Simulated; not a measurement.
**Geometry relaxation of BN**

The run: geometry relaxation of BN (P6₃mc, 12 atoms in the cell). Method and program: DFT PBE, scalar-relativistic, plane waves, PAW, no spin polarisation.

The structure derives from a Materials Project entry. It belongs to a series of runs on one base structure; here: 6 of 6 Al sites taken by B, cell and atoms relaxed.

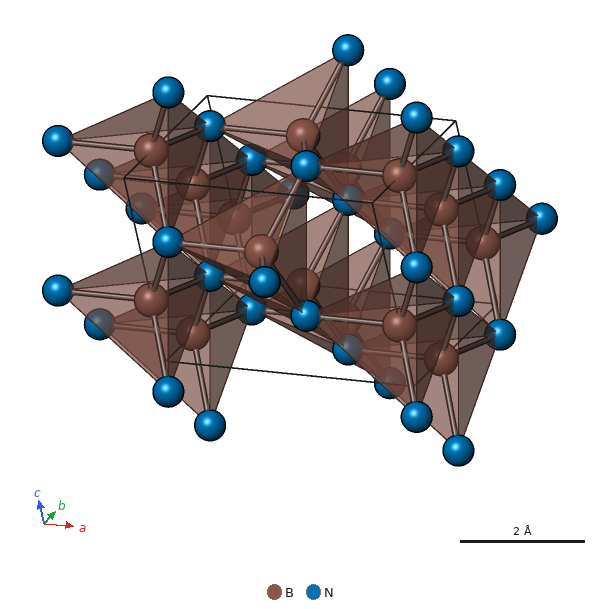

**Figure 1.** The starting structure (polyhedral view of the cell of the calculation, seen slightly off an axis; polyhedra are completed across the faces of the cell).

The input
```yaml
crystal:
  lattice:
    - [0.0, 0.0, -4.2244885284]
    - [-3.8318748117, -2.212333954, 0.0]
    - [0.0, 4.424667908, 0.0]
  atoms:
    - { symbol: B, position: [0.4973060588, 0.3333333333, 0.3333333333] }
    - { symbol: B, position: [0.4973060588, 0.6666666667, 1.0] }
    - { symbol: B, position: [0.4973060588, 1.0, 0.6666666667] }
    - { symbol: B, position: [-0.0026939412, 0.6666666667, 0.6666666667] }
    - { symbol: B, position: [-0.0026939412, 1.0, 0.3333333333] }
    - { symbol: B, position: [-0.0026939412, 0.3333333333, 1.0] }
    - { symbol: "N", position: [0.1226939412, 0.3333333333, 0.3333333333] }
    - { symbol: "N", position: [0.1226939412, 0.6666666667, 1.0] }
    - { symbol: "N", position: [0.1226939412, 1.0, 0.6666666667] }
    - { symbol: "N", position: [0.6226939412, 0.6666666667, 0.6666666667] }
    - { symbol: "N", position: [0.6226939412, 1.0, 0.3333333333] }
    - { symbol: "N", position: [0.6226939412, 0.3333333333, 1.0] }
basis:
  ecutwfc: 420
kpoints:
  mp_grid: { grid: [6, 6, 6] }
hamiltonian:
  xc: pbe
scf:
  occupations: { method: gaussian, width: 0.02 }
output:
  forces: true
  stress: true
  eigenvalues: true
relax:
  adjacent_minimum: "off"
  f_tol: 0.015
  max_steps: 60
  cell: { stress_tol: 0.15 }
```

Machine: 2 threads of Intel Xeon @ 2.50GHz (Skylake/Cascade Lake), 32 GiB of memory available, shared host.

Launched with:
```bash
dft run input.yaml --threads 2 --pin off --max-ram 5120MiB --backend cpu --events-out ev --progress --plain --runs-dir out
```

The program's output
```
Engine: dft, x86_64-unknown-linux-gnu
Pseudopotentials: kind: paw
Pseudopotential: B, paw, valence charge 3, recommended cutoff 420 eV (normal), B.paw
Pseudopotential: N, paw, valence charge 5, recommended cutoff 420 eV (normal), N.paw
Functional definition: PBE
  parameter kappa = 0.804
  parameter beta = 0.06672455060314922
  exchange = pbe_x(kappa = kappa, mu = beta*pi^2/3)
  correlation = pbe_c(beta = beta)
Crystal: 12 atoms, lattice volume = 71.625 Å³
Basis set: ecut = 420 eV, 1389 PW (Γ), exchange–correlation on 60×60×60 points (8 copies of the dense FFT grid, shifted against one another)
Bands: 36, of which v1, the nominal top of the filled ones, is band 24 counted from 1 (23 counted from 0)
Symmetry: 36 space group operations
Space group: P63mc (ITA 186), of the structure as read, at distance tolerance 4.2e-5 Å
k-points: 28 of 216 (time reversal used)
Non-local potential: B, projectors of the file, l = 0: 2, l = 1: 2, l = 2: 1
Non-local potential: N, projectors of the file, l = 0: 2, l = 1: 2, l = 2: 1
PAW form: soft (Blöchl's): semilocal exchange-correlation on the pseudo side does not see the compensation charge
PAW one-centre angular grid: B, 110 points (default); XC on 64 Gauss nodes
PAW one-centre angular grid: N, 110 points (default); XC on 64 Gauss nodes
Initial density: superposition of atomic densities (neutral atoms: chi_scale 0, normalization atom), corrected by the library's trained network
Initial wavefunctions: pseudopotential atomic-orbital guess
Functional: x = pbe(κ = 0.804, μ = 0.2195149727645171), c = pbe(β = 0.06672455060314922)
SCF iter   1: F=—  HF=-3253.447218 eV  |F-HF|=—  |Δ(HF+E_count)|=         —  Δρ=2.79e-3  dr2=2.93e-3  ethr=1.77e-3  ⟨swp⟩=6.2  Hψ=4539  notcnv=0  defer=15
preconditioner: auto → Resta (q_TF=auto, 2.552 Å⁻¹)  ε∞=4.0  [insulator: Δε(μ)=5.212 eV  Ē_g=17.471 eV  σ=0.020 eV  W_gap=1.00  n_scr=20 (ndim 8)  ℏωp=30.4 eV  f_vac=0.000  D(μ)=0.00/eV (n_scr^D=0)  ε∞_Penn≈4.0]
SCF iter   2: F=—  HF=-3253.448395 eV  |F-HF|=—  |Δ(HF+E_count)|=   1.18e-3  Δρ=1.02e-3  dr2=3.08e-4  ethr=6.10e-6  ⟨swp⟩=2.0  Hψ=2020  notcnv=0  defer=128
SCF iter   3: F=—  HF=-3253.448809 eV  |F-HF|=—  |Δ(HF+E_count)|=   4.14e-4  Δρ=4.46e-4  dr2=6.87e-5  ethr=6.42e-7  ⟨swp⟩=2.2  Hψ=1501  notcnv=0  defer=128
SCF iter   4: F=—  HF=-3253.448906 eV  |F-HF|=—  |Δ(HF+E_count)|=   9.70e-5  Δρ=4.81e-5  dr2=1.03e-6  ethr=1.43e-7  ⟨swp⟩=2.0  Hψ=1420  notcnv=0  defer=128
iter 5 did not close the SCF: its close was put off for the readings that it lacked (scf_convergence_deferred on its scf_iter line)
SCF iter   5: F=-3253.448908 eV  HF=-3253.448908 eV  |F-HF|=9.76e-9  |Δ(HF+E_count)|=   1.68e-6  Δρ=5.53e-6  dr2=1.11e-8  ethr=2.14e-9  ⟨swp⟩=2.0  Hψ=1505  notcnv=0  defer=128
SCF iter   6: F=-3253.448908 eV  HF=-3253.448908 eV  |F-HF|=4.47e-10  |Δ(HF+E_count)|=   1.19e-8  Δρ=8.80e-7  dr2=3.46e-10  ethr=2.32e-11  ⟨swp⟩=8.5  Hψ=4043  notcnv=0
SCF 1 converged in 6 iterations: F = -3253.448908 eV  dr2 = 3.46e-10
  greatest PAW one-centre occupation: 0.787 electrons in one spin orbital (limit 2), on the N atom at site 11 (counted from 0), in its partial waves of l = 0
relax step   1: F+E_penalty+E_count = -3253.44890754 eV  Δ(F+E_penalty+E_count) = +0.000e0 eV  max|allowed force component| = 9.770e-4 eV/Å  Δτ_max = 0.0000 Å  P = -0.010 GPa  Ω = 71.625 Å³  (6 SCF iters, dr2 threshold 1.00e-7 eV, accepted)
Initial density: handed on by an earlier stage of this run
Initial wavefunctions: pseudopotential atomic-orbital guess (no wavefunctions were taken with the density)
iter 1 solved again at ethr=1.01e-8 eV; its pass at ethr=3.10e-3 eV (dr2=4.87e-6 eV) is discarded
SCF iter   1: F=—  HF=-3253.448915 eV  |F-HF|=—  |Δ(HF+E_count)|=         —  Δρ=2.02e-6  dr2=1.28e-9  ethr=1.01e-8  ⟨swp⟩=4.2  Hψ=7867  notcnv=0
preconditioner: auto → Resta (q_TF=auto, 2.552 Å⁻¹)  ε∞=4.0  [insulator: Δε(μ)=5.227 eV  Ē_g=17.481 eV  σ=0.020 eV  W_gap=1.00  n_scr=20 (ndim 8)  ℏωp=30.4 eV  f_vac=0.000  D(μ)=0.00/eV (n_scr^D=0)  ε∞_Penn≈4.0]
SCF iter   2: F=—  HF=-3253.448908 eV  |F-HF|=—  |Δ(HF+E_count)|=   7.40e-6  Δρ=9.94e-7  dr2=3.64e-10  ethr=2.25e-12  ⟨swp⟩=5.8  Hψ=4913  notcnv=0
SCF iter   3: F=-3253.448908 eV  HF=-3253.448908 eV  |F-HF|=1.52e-10  |Δ(HF+E_count)|=  9.69e-11  Δρ=6.57e-7  dr2=1.49e-10  ethr=1.00e-12  ⟨swp⟩=2.0  Hψ=2777  notcnv=0
SCF 2 converged in 3 iterations: F = -3253.448908 eV  dr2 = 1.49e-10
  greatest PAW one-centre occupation: 0.787 electrons in one spin orbital (limit 2), on the N atom at site 8 (counted from 0), in its partial waves of l = 0
relax step   2: F+E_penalty+E_count = -3253.44890754 eV  Δ(F+E_penalty+E_count) = -7.276e-11 eV  max|allowed force component| = 9.768e-4 eV/Å  Δτ_max = 0.0000 Å  P = -0.010 GPa  Ω = 71.625 Å³  stress off target by 2.36e-2 GPa  SCF on the basis re-selected at this cell (its energy is not comparable with the rows above)  (3 SCF iters)
basis re-selected at this cell: Δ(F+E_penalty+E_count) = -7.276e-11 eV, ΔP = +0.000 GPa vs the last step (what re-selecting the basis moved, of the pressure what is left beyond the Pulay correction that the steps carried, after the strain that the cell walked since its last selection, with what the two solves' SCF thresholds leave and, on support functions, any second-order correction that the steps lacked; it is no measure of the basis error at this ecutwfc). This SCF's stress stands 2.36e-2 GPa from its target on what of the cell is left free (relax.cell.stress_tol is 1.50e-1 GPa) and its largest allowed force component is 9.77e-4 eV/Å (relax.f_tol is 1.50e-2 eV/Å): within both
SCF converged after 3 iterations
Free energy (F): -3253.448908 eV
Harris-Foulkes:  -3253.448908 eV  (|F-HF|=1.52e-10)
Internal energy: -3253.448908 eV  (E = F + TS)
E sigma→0 (E₀):  -3253.448908 eV
Fermi energy:    13.778463 eV
--- Per-component energies (eV) ---
  E_band       = 153.134237
  E_kinetic    = 1110.445643
  E_local      = -1063.677533  (includes V_loc(G=0)·N_el)
  E_nonlocal   = 339.127491
  E_hartree    = 298.964662
  E_xc         = -559.935151
  E_vxc        = -696.411647  (∫ρ·V_xc dr)
  E_paw        = -1238.361081  (= ΣΔE_a)
  E_vpaw       = -134.279656  (= ΣTr[D̂ρ^β])
  E_aug_tail   = 0.000609  (compensation charges beyond the density's cutoff)
  E_ewald      = -2140.013548
  E_smearing   = -0.000000  (= −TS)
  E_closure    = 0.000000  (closes the sum)
  Σ components = -3253.448908   (vs F -3253.448908, Δ=0.00e0)
--- Forces (eV/Å), atoms counted from 1 ---
  atom   1  B      0.00000000    -0.00000000    -0.00097754
  atom   2  B      0.00000000    -0.00000000    -0.00097754
  atom   3  B      0.00000000    -0.00000000    -0.00097754
  atom   4  B      0.00000000     0.00000000    -0.00097754
  atom   5  B      0.00000000     0.00000000    -0.00097754
  atom   6  B     -0.00000000     0.00000000    -0.00097754
  atom   7  N     -0.00000000     0.00000000     0.00097599
  atom   8  N     -0.00000000     0.00000000     0.00097599
  atom   9  N     -0.00000000    -0.00000000     0.00097599
  atom  10  N      0.00000000    -0.00000000     0.00097599
  atom  11  N      0.00000000     0.00000000     0.00097599
  atom  12  N      0.00000000    -0.00000000     0.00097599
  max |Σ_I F_I| component: 9.28e-6 eV/Å
--- Stress (GPa, compression-positive) ---
       -0.023622       0.000000      -0.000000
        0.000000      -0.023622       0.000000
        0.000000      -0.000000       0.016685
  P = ⅓ Tr σ = -0.0102 GPa (-0.102 kbar)
--- Band table (eV; the first three rows and the last of 28) ---
  k-point 0: bands = ["-9.1215", "-5.0121", "-3.8801", "-3.8801", "-3.8801", "-3.8801", "0.3462", "2.0316", "2.0316", "4.0076", "4.0076", "4.0076", "4.0076", "5.7895", "5.7895", "5.7993", "5.7993", "5.7993", "5.7993", "9.0624", "9.0624", "10.9045", "11.1648", "11.1648", "16.3922", "16.3922", "19.5096", "19.5096", "19.7238", "20.5620", "21.7716", "22.9974", "22.9974", "24.5287", "24.5287", "24.5287"]
  k-point 1: bands = ["-8.9219", "-4.8600", "-4.8447", "-4.4861", "-3.6127", "-3.3718", "0.5442", "2.0912", "2.4817", "3.3322", "3.9622", "4.1440", "4.6035", "4.8879", "4.9855", "6.3851", "6.4929", "6.8530", "6.8681", "8.1998", "8.6505", "10.4532", "10.7089", "10.9292", "16.9039", "16.9399", "19.2801", "19.7819", "20.0579", "21.2240", "22.0586", "22.4106", "23.0483", "23.1190", "23.5372", "23.5503"]
  k-point 2: bands = ["-8.3315", "-6.1543", "-4.9203", "-4.4322", "-3.7211", "-3.3565", "1.1287", "1.8703", "3.2668", "3.4423", "3.5771", "3.7716", "4.4838", "5.4463", "6.1362", "6.3991", "6.7415", "7.3694", "7.7008", "8.0739", "8.3350", "9.0253", "10.1376", "10.1634", "18.1680", "18.2897", "19.1336", "19.3634", "20.0085", "20.6367", "21.3681", "22.1027", "22.2999", "22.3992", "23.2821", "23.3038"]
  k-point 27: bands = ["-5.5933", "-5.5933", "-5.5933", "-5.5933", "-5.5933", "-5.5933", "3.3227", "3.3227", "3.3227", "3.3227", "3.3227", "3.3227", "7.2305", "7.2305", "7.2305", "7.2305", "7.2305", "7.2305", "7.9474", "7.9474", "7.9474", "7.9474", "7.9474", "7.9474", "18.3573", "18.3573", "18.3573", "18.3573", "18.3573", "18.3573", "21.9556", "21.9556", "21.9556", "21.9556", "21.9556", "21.9556"]
--- Relaxed structure (1 steps of the walk, 1 accepted, 1 SCFs on fresh bases) ---
  F+E_penalty+E_count = -3253.44890754 eV   max|allowed force component| = 9.768e-4 eV/Å   (the final SCF, on the basis selected at the relaxed cell)
  cell:  # Å, volume = 71.6252 Å³
    - [0.0, 0.0, -4.2244885284]
    - [-3.831874811668874, -2.212333954017971, 0.0]
    - [0.0, 4.424667908035942, 0.0]
  atoms:
    - { symbol: B, position: [0.49730605879999995, 0.33333333333333326, 0.33333333333333326] }
    - { symbol: B, position: [0.49730605879999995, 0.6666666666666665, 0.9999999999999999] }
    - { symbol: B, position: [0.49730605879999995, 1.0, 0.6666666666666666] }
    - { symbol: B, position: [-0.0026939412, 0.6666666666666665, 0.6666666666666665] }
    - { symbol: B, position: [-0.0026939412, 1.0, 0.3333333333333333] }
    - { symbol: B, position: [-0.0026939412, 0.33333333333333326, 0.9999999999999999] }
    - { symbol: N, position: [0.12269394119999999, 0.33333333333333326, 0.33333333333333326] }
    - { symbol: N, position: [0.12269394119999999, 0.6666666666666665, 0.9999999999999999] }
    - { symbol: N, position: [0.12269394119999999, 1.0, 0.6666666666666666] }
    - { symbol: N, position: [0.6226939411999999, 0.6666666666666665, 0.6666666666666665] }
    - { symbol: N, position: [0.6226939411999999, 1.0, 0.3333333333333333] }
    - { symbol: N, position: [0.6226939411999999, 0.33333333333333326, 0.9999999999999999] }
```

Trajectory as extended XYZ (Å, eV, eV/Å), 2 frames, from step=1 to step=2
```
12
Lattice="0.0000 0.0000 -4.2245 -3.8319 -2.2123 0.0000 0.0000 4.4247 0.0000" Properties=species:S:1:pos:R:3:forces:R:3 step=1 energy=-3253.44891 pressure_GPa=-0.01
B    -1.2773    0.7374   -2.1009    0.0000   0.0000  -0.0010
B    -2.5546    2.9498   -2.1009    0.0000   0.0000  -0.0010
B    -3.8319    0.7374   -2.1009    0.0000   0.0000  -0.0010
B    -2.5546    1.4749    0.0114    0.0000   0.0000  -0.0010
B    -3.8319   -0.7374    0.0114    0.0000   0.0000  -0.0010
B    -1.2773    3.6872    0.0114    0.0000   0.0000  -0.0010
N    -1.2773    0.7374   -0.5183    0.0000   0.0000   0.0010
N    -2.5546    2.9498   -0.5183    0.0000   0.0000   0.0010
N    -3.8319    0.7374   -0.5183    0.0000   0.0000   0.0010
N    -2.5546    1.4749   -2.6306    0.0000   0.0000   0.0010
N    -3.8319   -0.7374   -2.6306    0.0000   0.0000   0.0010
N    -1.2773    3.6872   -2.6306    0.0000   0.0000   0.0010
12
Lattice="0.0000 0.0000 -4.2245 -3.8319 -2.2123 0.0000 0.0000 4.4247 0.0000" Properties=species:S:1:pos:R:3:forces:R:3 step=2 energy=-3253.44891 pressure_GPa=-0.01
B    -1.2773    0.7374   -2.1009    0.0000   0.0000  -0.0010
B    -2.5546    2.9498   -2.1009    0.0000   0.0000  -0.0010
B    -3.8319    0.7374   -2.1009    0.0000   0.0000  -0.0010
B    -2.5546    1.4749    0.0114    0.0000   0.0000  -0.0010
B    -3.8319   -0.7374    0.0114    0.0000   0.0000  -0.0010
B    -1.2773    3.6872    0.0114    0.0000   0.0000  -0.0010
N    -1.2773    0.7374   -0.5183    0.0000   0.0000   0.0010
N    -2.5546    2.9498   -0.5183    0.0000   0.0000   0.0010
N    -3.8319    0.7374   -0.5183    0.0000   0.0000   0.0010
N    -2.5546    1.4749   -2.6306    0.0000   0.0000   0.0010
N    -3.8319   -0.7374   -2.6306    0.0000   0.0000   0.0010
N    -1.2773    3.6872   -2.6306    0.0000   0.0000   0.0010
```

Key numbers

```tsv
quantity	value
outcome	converged
space group (tolerance 0.01 Å)	P6₃mc (186)
electrons treated	48
free energy	−3253.4489 eV
Fermi energy	13.778 eV
gap on the k-point mesh	5.23 eV
pressure	−0.01 GPa
final volume	71.63 Å³
largest force (length of the vector) at the end	0.001 eV/Å
final cell	a = 4.224 Å, b = 4.425 Å, c = 4.425 Å, α = 120.00°, β = 90.00°, γ = 90.00°
wall time	9.1 s (CPU time 17 s)
peak memory	0.4 GiB
```
